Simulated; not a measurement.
# V_Si (+2) in a 54-atom cell of Si (Fd-3m), part 2 of 2

Aim: the structure, spin and electronic states of V_Si in Si (Fd-3m) with charge +2. The model is a cell of 54 host atoms with 1 Si taken out.

Plane-wave PAW DFT, PBEsol; relaxation and single points of a defect supercell at fixed charge in a uniform background.

So far: Set-up; Relaxation, PBEsol.

**3. Single point on the relaxed structure**

Level of this step: plane-wave PAW DFT, PBEsol; single point of a charged defect supercell on the structure relaxed with PBEsol.

Defect states can disperse in a cell of this size, so the energy is taken again at a 2×2×2 shifted mesh, on the relaxed structure. This run also reports how far each state near the gap is spread, and the spin density at the nuclei.

The sampling is now a 2×2×2 shifted mesh.

Contents of qp2_M2.point/input.yaml:

```yaml
crystal:
  checkpoint: "../qp2_M2.relax.run"
  host: checkpoint
total_charge: 2
basis:
  ecutwfc: 420
  xc_grid: 2
hamiltonian:
  xc: pbesol
kpoints:
  mp_grid: { grid: [2, 2, 2], shift: [0.5, 0.5, 0.5] }
magnetization:
  spin_polarized: true
  initial_magnetization: 2
  spin_locking: { lock_magnetization: hard }
scf:
  occupations: { method: fermi_dirac, width: 0.01 }
  max_iter: 60
output:
  forces: true
  eigenvalues: true
  charged_corrections:
    epsilon: 13.29
    static_epsilon: 13.29
    defect_position: [0.5, 0.5, 0.5]
  eigenstates: { localisation: true }
  populations: true
  efg: {}
checkpoint:
  read: "../qp2_M2.relax.run"
  write: "../qp2_M2.point.run"
  compress: false
  write_wavefunctions: false
  write_every: 100000
```

Started as:

```bash
dft run input.yaml --threads 4 --pin off --max-ram 6594MiB --backend cpu --events-out ev --progress --plain --runs-dir out
```

Numbers of over 12 decimals in the logs are rounded to 6 here.

Output:

```text
[...]
crystal.checkpoint: the structure is that of <dir>, a `relax` run, at its step 10: its result, under pbesol at a charge of 2 e; 53 atoms read, 0 with a starting moment; crystal.structure_sha256 for this input is
[...]
Crystal: 53 atoms, lattice volume = 1082.920 Å³
Basis set: ecut = 420 eV, 21187 PW (Γ), exchange–correlation on 160×160×160 points (8 copies of the dense FFT grid, shifted against one another)
Bands: 159, of which v1, the nominal top of the filled ones, is band 105 counted from 1 (104 counted from 0)
Symmetry: 1 space group operations
[...]
k-points: 4 of 8 (time reversal used)
[...]
Stability of the state it starts from, as read at its close in the collinear treatment: not read negative (Ritz values of 1 − χ₀K, real part plus size of imaginary part, from 1.1 to 1.9, by its mixing steps under no symmetry); [...]
Starting moments: Σ|m| = 2 μB on 53 of 53 sites; this step starts from the density that it was given
[...]
iter 1 solved again at ethr=3.14e-4 eV; its pass at ethr=3.10e-3 eV (dr2=6.59e-1 eV) is discarded
[...]
SCF iter  12: F=-32946.628891 eV  HF=-32946.628891 eV  |F-HF|=2.18e-11  |Δ(HF+E_count)|=   1.11e-9  Δρ=8.46e-8 (↑8.46e-8 ↓7.60e-8)  dr2=1.62e-10  dr2_m=5.74e-11  M=2.000 μB ∫|m|=2.017 μB  ethr=1.00e-12  ⟨swp⟩=3.0  Hψ=2158  notcnv=0
SCF 1 converged in 12 iterations: F = -32946.628891 eV  dr2 = 1.62e-10
[...]
SCF converged after 12 iterations
[...]
Magnetization: 2.0000 μB (106.0000 up, 104.0000 down)
Absolute magnetization: 2.0181 μB (∫|ρ↑−ρ↓|, with the PAW one-centre terms)
[...]
Per-site moments (μB) at R_I (Å): [(0.015955, 0.967763), (0.00890269, 0.965426), (0.011076, 0.965403), [... 50 left out ...]
Free energy (F): -32946.628891 eV
[...]
Internal energy: -32946.627605 eV  (E = F + TS)
E sigma→0 (E₀):  -32946.628248 eV
Entropy (-TS):   -0.001286 eV (-0.024 meV/atom)
Fermi energy:    5.873348 (↑ 6.337867, ↓ 5.478529) eV
[...]
--- Forces (eV/Å), atoms counted from 1 ---
  atom   1  Si    -0.20825798     0.09472665     0.09683523
  atom   2  Si     0.20257740    -0.05667847    -0.05908588
  [... 6 atoms left out ...]
  atom   9  Si    -0.40291913     0.48628563     0.48399977
  [... 11 atoms left out ...]
  atom  21  Si     0.16716885    -0.22150509     0.21915112
  atom  22  Si     0.01432943     0.03875254    -0.02037387
  [... 1 atom left out ...]
  atom  24  Si     0.01604408     0.07434917    -0.02403296
  atom  25  Si     0.16766240     0.21854010    -0.21993317
  atom  26  Si     0.01664958    -0.01860571     0.03714825
  atom  27  Si    -0.17076119    -0.19752676    -0.19533083
  [... 3 atoms left out ...]
  atom  31  Si     0.01521083    -0.02201595     0.07328057
  [... 7 atoms left out ...]
  atom  39  Si    -0.02111360     0.06591723    -0.09705055
  [... 3 atoms left out ...]
  atom  43  Si    -0.02012156    -0.09832494     0.06341924
  [... 10 atoms left out ...]
  max |Σ_I F_I| component: 1.60e-6 eV/Å
--- PAW observables at the nuclei: V_zz in 10²¹ V/m², potentials from the cell's mean, atoms counted from 1 ---
  [... 16 lines on atoms farther from the defect left out ...]
  atom   9  Si V_zz =    +8.614391   η = 0.0163   by run symmetry: allowed
            electrostatic potential = -1357.685708 V   contact ρ = 12764.793727 e/Å³   contact ρ_s (e/Å³): all electrons +0.445121, valence +0.467388
  [... 22 lines on atoms farther from the defect left out ...]
  atom  21  Si V_zz =    +6.730420   η = 0.0697   by run symmetry: allowed
[...]
atom  22  Si V_zz =    +0.993464   η = 0.3054   by run symmetry: allowed
[...]
atom  24  Si V_zz =    +1.122294   η = 0.2875   by run symmetry: allowed
[...]
atom  25  Si V_zz =    +6.731741   η = 0.0698   by run symmetry: allowed
[...]
atom  26  Si V_zz =    +0.990659   η = 0.3083   by run symmetry: allowed
[...]
atom  27  Si V_zz =    +6.779885   η = 0.0525   by run symmetry: allowed
[...]
atom  31  Si V_zz =    +1.123262   η = 0.2861   by run symmetry: allowed
[...]
atom  39  Si V_zz =    +1.228923   η = 0.2053   by run symmetry: allowed
[...]
atom  43  Si V_zz =    +1.229078   η = 0.2005   by run symmetry: allowed
[...]
--- Charged-cell corrections in eV (Makov–Payne, q = +2.000 e, ε = 13.290) ---
[...]
E_corr1          = +0.609487  (monopole, q²α_M/2εL)
[...]
--- Band table (eV; the first three rows and the last of 8) ---
[...]
[... further k-points left out ...]
--- Löwdin populations: 53 sites ---
  site symbol       q [e]    m [muB]
     0     Si      3.9300     0.0320
     1     Si      3.9308     0.0164
  [... 6 atoms left out ...]
     8     Si      3.8481     0.2807
  [... 11 atoms left out ...]
    20     Si      3.9207     0.2206
    21     Si      3.9274     0.0230
  [... 1 atom left out ...]
    23     Si      3.9276     0.0188
    24     Si      3.9206     0.2207
    25     Si      3.9274     0.0230
    26     Si      3.9209     0.1351
  [... 3 atoms left out ...]
    30     Si      3.9276     0.0188
  [... 7 atoms left out ...]
    38     Si      3.9306     0.0183
  [... 3 atoms left out ...]
    42     Si      3.9306     0.0182
  [... 10 atoms left out ...]
  spilling = 0.009427 (of n_electrons = 210.000000)
```

Elapsed: 1.9 min, on 4 threads of Arm Neoverse V2, shared host; peak memory 3.6 GiB; 7.1 min of CPU time.

Under PBEsol at a 2×2×2 shifted mesh the largest force component on this structure is 0.49 eV/Å, so it isn't at rest in these settings.

From eigenstates.tsv, first k-point; energies on the run's zero. The participation number counts the atoms that a state is spread over, of 53; bands count from 0.

| spin | band | energy (eV) | occupation | participation | largest share on | share |
| --- | --- | --- | --- | --- | --- | --- |
| down | 97 | 4.855 | 1.00 | 37.4 | Si48 | 0.04 |
| down | 98 | 4.904 | 1.00 | 40.2 | Si27 | 0.06 |
| down | 99 | 4.944 | 1.00 | 47.6 | Si1 | 0.03 |
| down | 100 | 5.014 | 1.00 | 42.3 | Si12 | 0.04 |
| down | 101 | 5.088 | 1.00 | 43.0 | Si39 | 0.03 |
| down | 102 | 5.154 | 1.00 | 47.9 | Si19 | 0.03 |
| down | 103 | 5.576 | 0.00 | 45.2 | Si1 | 0.03 |
| down | 104 | 5.690 | 0.00 | 44.4 | Si1 | 0.04 |
| down | 105 | 6.430 | 0.00 | 12.7 | Si27 | 0.23 |
| down | 106 | 6.561 | 0.00 | 26.3 | Si27 | 0.09 |
| down | 107 | 6.783 | 0.00 | 40.9 | Si21 | 0.07 |
| up | 100 | 4.972 | 1.00 | 42.4 | Si12 | 0.04 |
| up | 101 | 5.048 | 1.00 | 42.8 | Si36 | 0.03 |
| up | 102 | 5.106 | 1.00 | 47.4 | Si19 | 0.03 |
| up | 103 | 5.523 | 1.00 | 44.6 | Si1 | 0.03 |
| up | 104 | 5.623 | 1.00 | 43.4 | Si9 | 0.04 |
| up | 105 | 6.268 | 1.00 | 11.8 | Si27 | 0.23 |
| up | 106 | 6.408 | 0.00 | 21.5 | Si27 | 0.12 |
| up | 107 | 6.681 | 0.00 | 17.5 | Si21 | 0.15 |
| up | 108 | 6.840 | 0.00 | 50.2 | Si17 | 0.03 |
| up | 109 | 6.906 | 0.00 | 46.6 | Si9 | 0.05 |
| up | 110 | 6.912 | 0.00 | 31.8 | Si25 | 0.09 |

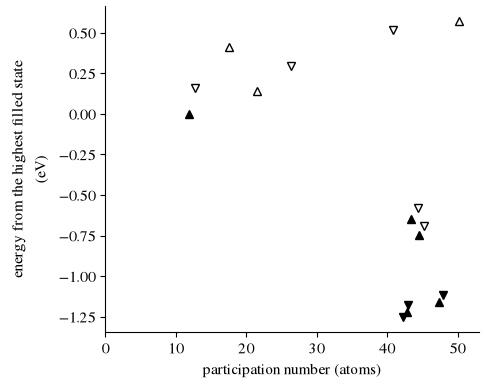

States next to the filling edge at the first k-point: energy against spread. Filled marks are occupied, open marks empty; triangles up and down are the spins.

Under PBEsol at the first k-point of a 2×2×2 shifted mesh, the highest filled state is spin up, spread over 12 of 53 atoms, and the lowest empty one, 0.69 eV below it, is spin down, spread over 45 of 53 atoms.

Löwdin populations of the atoms near the centre, and their excess over far atoms of the same element, which can also hold differences between inequivalent host sites (the log counts sites from 0):

| atom | distance from the centre (Å) | electrons | excess |
| --- | --- | --- | --- |
| Si21 | 2.48 | 3.921 | -0.006 |
| Si25 | 2.48 | 3.921 | -0.006 |
| Si27 | 2.49 | 3.921 | -0.006 |
| Si9 | 3.09 | 3.848 | -0.079 |
| Si22 | 3.83 | 3.927 | 0.000 |
| Si26 | 3.83 | 3.927 | 0.000 |
| Si24 | 3.83 | 3.928 | 0.000 |
| Si31 | 3.84 | 3.928 | 0.000 |

The largest moments in the atoms' spheres: Si9 0.08, Si25 0.07, Si21 0.07, Si27 0.05, Si45 0.02, Si1 0.02 μB.

Contact couplings A = (2/3) μ0 ge μB gN μN ρs / (2S h), for each element's most abundant magnetic isotope:

| atom | isotope | distance from the centre (Å) | contact spin density (e/Å³) | A (MHz) |
| --- | --- | --- | --- | --- |
| Si21 | 29Si | 2.48 | 0.666 | -43.9 |
| Si25 | 29Si | 2.48 | 0.666 | -43.8 |
| Si27 | 29Si | 2.49 | 0.543 | -35.8 |
| Si9 | 29Si | 3.09 | 0.445 | -29.3 |
| Si50 | 29Si | 5.92 | 0.352 | -23.2 |
| Si46 | 29Si | 5.92 | 0.351 | -23.1 |
| Si44 | 29Si | 5.92 | 0.217 | -14.3 |
| Si34 | 29Si | 5.92 | 0.210 | -13.8 |
| Si28 | 29Si | 5.92 | 0.197 | -13.0 |
| Si32 | 29Si | 5.92 | 0.197 | -13.0 |

From the caveats of place-levels on the PBEsol run of this state at a 2×2×2 shifted mesh, each cut to its opening words:

- charge +2 (2 μB): how wide its charge is, is not read beside other atoms or cores, and a band state would take no correction
- charge +2 (2 μB): its displacements don't fall off away from the defect: farther atoms stand 0.021 Å off the host's places
- charge +2 (2 μB): its moments are held at its close (magnetization.spin_locking), by a field of 0.395 eV a Bohr magneton, and its energy and levels are of the state that this [...]

**4. Summary of results**

| Item | Value |
| --- | --- |
| charge | +2 |
| total moment | 2.00 μB, locked in the input |
| energy over the lowest state of this charge, uncorrected | 0.66 eV |
| energy gained in the first finished relaxation of this state as set up | 1.11 eV, from the randomly displaced start |
| largest displacement from the ideal sites | 0.74 Å |
| atoms nearest to the centre | Si 2.48, Si 2.48, Si 2.49, Si 3.09, Si 3.83, Si 3.83, Si 3.83, Si 3.84, Si 3.84, Si 3.84, Si 3.84, Si 3.84, Si 3.84 Å |
| highest filled state at the first k-point | spin up, spread over 12 of 53 atoms |
| lowest empty state at the first k-point | 0.69 eV below it, spin down, spread over 45 of 53 atoms |

**Reading.** At charge +2 the cell relaxes by 1.11 eV from its start (a figure that depends in part on that start) in its first finished relaxation; after the last one (PBEsol) atoms stand up to 0.74 Å from the ideal sites; at the first k-point the highest filled state is spread over 12 of 53 atoms and the lowest empty one lies 0.69 eV below it. place-levels (PBEsol) holds charge +2 at 0 μB (lowest) and 2 μB (0.59 eV over the lowest), and puts (+2/+1) at 0.00 eV (with band filling) above the valence top, with a gap of 0.46 eV. Another run of this charge, with another spin or start, lies 0.66 eV lower under PBEsol at a 2×2×2 shifted mesh, so this is not the ground state. The energy fell by 1.106 eV from the randomly displaced start; against the sites as typed, Si9 ends farthest off, by 0.74 Å, once the mean shift is taken out. Under PBEsol the spin or a carrier reads as spread out; as far as it is, those hyperfine couplings shrink as the cell grows and aren't those of a centre alone. What this leaves open: PBEsol makes the gap too small and tends to spread out bound carriers; force components of up to 0.49 eV/Å remain in a run at the final settings.

[Logs are printed without paths, hosts, clocks, repeated set-up lines and the standing remarks that a program may print on its own settings, such as how far it seeks lower states.]

[Hosts, paths, dates, database ids (printed as entryN), source tags and the programs' standing remarks are cut or masked in the printed files.]

[A defect's name tells the site on which it was built; relaxed atoms can leave that site.]

[For some hosts the program warned that the k-mesh of the response run may be too coarse for force constants and the static dielectric constant; such warnings are not shown here.]
